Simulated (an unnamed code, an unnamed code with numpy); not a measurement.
# BN: pressure against V/V0, fitted and tested on a withheld row

System: BN, 1 B and 1 N in the cell, space group R3m. Cell as run: a = 3.723, b = 3.723, c = 3.723 Å, angles 39.2, 39.2, 39.2°, 2 atoms. From the study “BN: band edges against volume”.

Method: DFT r2SCAN, scalar-relativistic, plane waves, PAW; PAW set soft_1 (unnamed code). Settings shared by all rows: cutoff 600 eV, 9×9×9 k-mesh. A parabola through the 5 volumes nearest rest with the conduction minimum at F gives dE_g/dlnV = 2.23 eV at V/V0 = 1, and the pressures give a bulk modulus of 21 GPa there, so the gap moves by -108 meV/GPa. Semilocal functionals usually give gaps that are too small, and light masses that are too light along with them.

The table, with one value held back:

| V/V0 | pressure (GPa) |
| --- | --- |
| 0.88 | 5.33 |
| 0.91 | 3.30 |
| 0.94 | 1.82 |
| 0.96 | 1.07 |
| 0.98 | 0.47 |
| 1 | 0.00 |
| 1.02 | -0.35 |
| 1.04 | ? |
| 1.06 | -0.78 |

**Question.** Choose a law, fit it, and give the withheld pressure (V/V0 = 1.04).

**Law.** The bulk modulus is B = −dP/d ln V, and it changes with volume, so the pressure is fitted as a parabola in u = ln(V/0.98). In symbols, P = c0 + c1 u + c2 u², with pressure in GPa.

**Fit.** Least squares on 8 rows gives c0 = 0.44441, c1 = -27.5525 and c2 = 160.632.

| V/V0 | u | computed | fit | computed − fit |
| --- | --- | --- | --- | --- |
| 0.88 | -0.10763 | 5.33 | 5.271 | 0.059 |
| 0.91 | -0.074108 | 3.30 | 3.368 | -0.068 |
| 0.94 | -0.041673 | 1.82 | 1.872 | -0.052 |
| 0.96 | -0.020619 | 1.07 | 1.081 | -0.011 |
| 0.98 | 0 | 0.47 | 0.444 | 0.026 |
| 1 | 0.020203 | 0.00 | -0.047 | 0.047 |
| 1.02 | 0.040005 | -0.35 | -0.401 | 0.051 |
| 1.06 | 0.078472 | -0.78 | -0.729 | -0.051 |

At V = 0.98, where u = 0, the slope gives B = −dP/d ln V = 27.6 GPa. The fit crosses zero pressure at u = 0.018, V = 0.9978.

**Prediction.** At V/V0 = 1.04, u = 0.059423, so the law predicts -0.626 GPa. The computed value is -0.60 GPa, 0.026 above the prediction. The row lies between fitted rows, so this is an interpolation. The miss is smaller than the rms residual of the fit, 0.049.

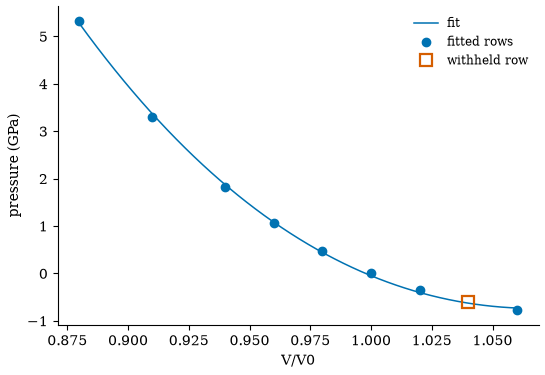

The rows, the fitted law and the withheld row.

Wall times in the study that this comes from, which may hold more runs than are used here (unnamed code, r2SCAN, BN, 2 atoms, k-mesh 9×9×9, cutoff 600 eV), all on 4 threads of Arm Neoverse V1, shared host:

| run | dense mesh | runs | wall time |
| --- | --- | --- | --- |
| SCF | – | 1 | 1.6 s |
| cell relaxation | – | 11 | 3.3 to 11 s each |
| SCF, dense-mesh levels and bands, from a saved state | 12×12×12 | 9 | 3 to 3.5 s each |
| SCF and states at listed k-points, from a saved state | – | 25 | 1.6 to 2.9 s each |

Each time is that of one step. Some steps read the files of earlier runs, which need not all be listed here.

[Hosts, paths, dates, database ids (printed as entryN), source tags and the programs' standing remarks are cut or masked in the printed files.]
